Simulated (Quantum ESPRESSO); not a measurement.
**The (211) face of bcc Li (12-atom slab): surface electronic structure**

Wanted: the bands by layer, the work function or ionisation potential, and valence spectra of the (211) face of bcc Li (12-atom slab).

Calculated with Quantum ESPRESSO 7.5; DFT, PBEsol, plane waves, ultrasoft GBRV pseudopotentials, scalar-relativistic.

**1. The structure**

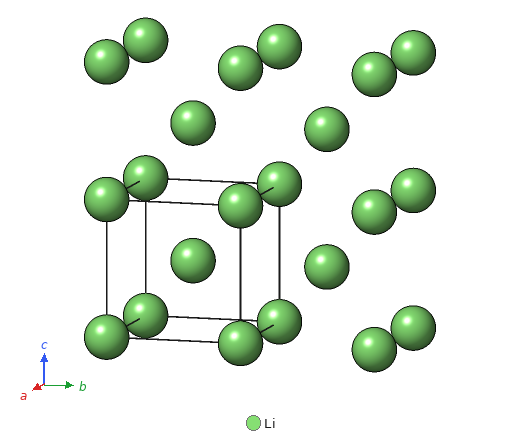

The cell as given, slightly off an axis (lithium green). 1×2×2 cells are drawn. This picture shows the conventional cell, with its axes. Some periodic images of atoms are drawn too.

**2. The crystal that the slab is cut from: self-consistent run**

The crystal itself, as given and without relaxation, is the reference for what the surface changes.

The input, scf.in:

```
&control
  calculation = 'scf'
  prefix = 'pes'
  outdir = './tmp'
  pseudo_dir = './pp'
  tprnfor = .true.
  tstress = .true.
/
&system
  ibrav = 0
  nat = 1
  ntyp = 1
  ecutwfc = 40.0
  ecutrho = 200.0
  occupations = 'smearing'
  nbnd = 14
  smearing = 'fd'
  degauss = 0.00367
/
&electrons
  conv_thr = 6e-09
  mixing_beta = 0.5
  electron_maxstep = 120
/
ATOMIC_SPECIES
Li 6.9400 li_pbesol_v1.4.uspp.F.UPF
CELL_PARAMETERS angstrom
 -1.754650000 1.754650000 1.754650000
 1.754650000 -1.754650000 1.754650000
 1.754650000 1.754650000 -1.754650000
ATOMIC_POSITIONS crystal
Li 0.000000000 0.000000000 0.000000000
K_POINTS automatic
16 16 16 0 0 0
```

Command:

```sh
$ OMP_NUM_THREADS=1 mpirun -n 4 pw.x -nk 4 -in scf.in > scf.out
```

The log of the run:

```text
Program PWSCF v.7.5 starts

     This program is part of the open-source Quantum ESPRESSO suite
     for quantum simulation of materials; please cite
         "P. Giannozzi et al., J. Phys.:Condens. Matter 21 395502 (2009);
         "P. Giannozzi et al., J. Phys.:Condens. Matter 29 465901 (2017);
         "P. Giannozzi et al., J. Chem. Phys. 152 154105 (2020);
          URL
     in publications or presentations arising from this work. More details at

     Parallel version (MPI & OpenMP), running on       4 processor cores
     Number of MPI processes:                 4
     Threads/MPI process:                     1

     MPI processes distributed on     1 nodes
     160464 MiB available memory on the printing compute node when the environment starts

     Current dimensions of program PWSCF are:
     Max number of different atomic species (ntypx) = 10
     Max number of k-points (npk) =  40000
     Max angular momentum in pseudopotentials (lmaxx) =  4
     Message from routine setup:
     using ibrav=0 with symmetry is DISCOURAGED, use correct ibrav instead

     K-points division:     npool     =       4
     Subspace diagonalization in iterative solution of the eigenvalue problem:
     a serial algorithm will be used

     G-vector sticks info
     --------------------
     sticks:   dense  smooth     PW     G-vecs:    dense   smooth      PW
     Sum         487     399    159                 6963     5017    1253

     Using Slab Decomposition

     bravais-lattice index     =            0
     lattice parameter (alat)  =       5.7431  a.u.
     unit-cell volume          =     145.8237 (a.u.)^3
     number of atoms/cell      =            1
     number of atomic types    =            1
     number of electrons       =         3.00
     number of Kohn-Sham states=           14
     kinetic-energy cutoff     =      40.0000  Ry
     charge density cutoff     =     200.0000  Ry
     scf convergence threshold =      6.0E-09
     mixing beta               =       0.5000
     number of iterations used =            8  plain     mixing
     Exchange-correlation= SLA  PW   PSX  PSC
                           (   1   4  10   8   0   0   0)

     celldm(1)=   5.743148  celldm(2)=   0.000000  celldm(3)=   0.000000
     celldm(4)=   0.000000  celldm(5)=   0.000000  celldm(6)=   0.000000

     crystal axes: (cart. coord. in units of alat)
               a(1) = (  -0.577350   0.577350   0.577350 )
               a(2) = (   0.577350  -0.577350   0.577350 )
               a(3) = (   0.577350   0.577350  -0.577350 )

     reciprocal axes: (cart. coord. in units 2 pi/alat)
               b(1) = ( -0.000000  0.866025  0.866025 )
               b(2) = (  0.866025 -0.000000  0.866025 )
               b(3) = (  0.866025  0.866025  0.000000 )

     PseudoPot. # 1 for Li read from file:
     ./pp/li_pbesol_v1.4.uspp.F.UPF
     Pseudo is Ultrasoft, Zval =  3.0
     Generated by new atomic code, or converted to UPF format
     Using radial grid of  751 points,  5 beta functions with:
                l(1) =   0
                l(2) =   0
                l(3) =   0
                l(4) =   1
                l(5) =   1
     Q(r) pseudized with 10 coefficients,  rinner =    1.150   1.150   1.150

     atomic species   valence    mass     pseudopotential
     Li                3.00     6.94000     Li( 1.00)

     48 Sym. Ops., with inversion, found

   Cartesian axes

     site n.     atom                  positions (alat units)
         1        Li     tau(   1) = (   0.0000000   0.0000000   0.0000000  )

     number of k points=   145  Fermi-Dirac smearing, width (Ry)=  0.0037

     Number of k-points >= 100: set verbosity='high' to print them.

     Dense  grid:     6963 G-vectors     FFT dimensions: (  25,  25,  25)

     Smooth grid:     5017 G-vectors     FFT dimensions: (  24,  24,  24)

     Estimated max dynamical RAM per process >      11.19 MB

     Estimated total dynamical RAM >      39.66 MB

     Initial potential from superposition of free atoms

     starting charge       2.5492, renormalised to       3.0000
     Starting wfcs are    5 randomized atomic wfcs +    9 random wfcs

     total cpu time spent up to now is        0.8 secs

     per-process dynamical memory:    14.1 Mb

     Self-consistent Calculation

     iteration #  1     ecut=    40.00 Ry     beta= 0.50
     Davidson diagonalization with overlap
     ethr =  1.00E-02,  avg # of iterations =  6.4

     total cpu time spent up to now is        1.5 secs

     total energy              =     -14.38544208 Ry
     estimated scf accuracy    <       0.16759677 Ry

     iteration #  2     ecut=    40.00 Ry     beta= 0.50
     Davidson diagonalization with overlap
     ethr =  5.59E-03,  avg # of iterations =  1.0

     total cpu time spent up to now is        1.8 secs

     total energy              =     -14.36681063 Ry
     estimated scf accuracy    <       0.03058822 Ry

     iteration #  3     ecut=    40.00 Ry     beta= 0.50
     Davidson diagonalization with overlap
     ethr =  1.02E-03,  avg # of iterations =  1.1

     total cpu time spent up to now is        2.1 secs

     total energy              =     -14.36967558 Ry
     estimated scf accuracy    <       0.00009222 Ry

     iteration #  4     ecut=    40.00 Ry     beta= 0.50
     Davidson diagonalization with overlap
     ethr =  3.07E-06,  avg # of iterations =  5.6

     total cpu time spent up to now is        2.6 secs

     total energy              =     -14.36990148 Ry
     estimated scf accuracy    <       0.00000132 Ry

     iteration #  5     ecut=    40.00 Ry     beta= 0.50
     Davidson diagonalization with overlap
     ethr =  4.42E-08,  avg # of iterations =  1.7

     total cpu time spent up to now is        2.9 secs

     total energy              =     -14.36990236 Ry
     estimated scf accuracy    <       0.00000017 Ry

     iteration #  6     ecut=    40.00 Ry     beta= 0.50
     Davidson diagonalization with overlap
     ethr =  5.72E-09,  avg # of iterations =  1.8

     total cpu time spent up to now is        3.2 secs

     total energy              =     -14.36990239 Ry
     estimated scf accuracy    <          6.3E-09 Ry

     iteration #  7     ecut=    40.00 Ry     beta= 0.50
     Davidson diagonalization with overlap
     ethr =  2.09E-10,  avg # of iterations =  1.4

     total cpu time spent up to now is        3.5 secs

     End of self-consistent calculation

     Number of k-points >= 100: set verbosity='high' to print the bands.

     the Fermi energy is     0.7402 ev

!    total energy              =     -14.36990239 Ry
     estimated scf accuracy    <          2.4E-09 Ry
     smearing contrib. (-TS)   =      -0.00031591 Ry
     internal energy E=F+TS    =     -14.36958648 Ry

     The total energy is F=E-TS. E is the sum of the following terms:
     one-electron contribution =      -9.85476312 Ry
     hartree contribution      =       3.69081460 Ry
     xc contribution           =      -3.26670576 Ry
     ewald contribution        =      -4.93893221 Ry

     convergence has been achieved in   7 iterations

     Forces acting on atoms (cartesian axes, Ry/au):

     atom    1 type  1   force =     0.00000000    0.00000000    0.00000000

     Total force =     0.000000     Total SCF correction =     0.000000

     Computing stress (Cartesian axis) and pressure

          total   stress  (Ry/bohr**3)                   (kbar)     P=       -8.05
  -0.00005473  -0.00000000   0.00000000           -8.05       -0.00        0.00
  -0.00000000  -0.00005473   0.00000000           -0.00       -8.05        0.00
   0.00000000   0.00000000  -0.00005473            0.00        0.00       -8.05

     XML data file, charge density, pseudopotentials, collected wavefunctions

     Called by init_run:

     Called by electrons:

     Called by c_bands:

     Called by *egterg:

     Called by h_psi:
                                        0.00s GPU  (     979 calls)

     General routines

     Parallel routines

=------------------------------------------------------------------------------=
   JOB DONE.
=------------------------------------------------------------------------------=
```

Elapsed: 4.2 s, on 4 MPI ranks of Intel Xeon Platinum 8488C (Sapphire Rapids), shared host.

Numbers from this step:

```
free energy  : -195.5125 eV
Fermi energy : 0.7402 eV
pressure     : -0.805 GPa
```

The run ends at a pressure of -0.81 GPa.

[end of part 1 of 6]

[Logs are printed without paths, hosts, clocks, repeated set-up lines and the standing remarks that a program may print on its own settings, such as how far it seeks lower states.]

[Hosts, paths, dates, database ids (printed as entryN), source tags and the programs' standing remarks are cut or masked in the printed files.]

[Maps of the electrostatic potential energy from the unnamed code leave out the sawtooth potential of an applied field or a dipole correction, so their vacuum need not be flat; work functions include it.]
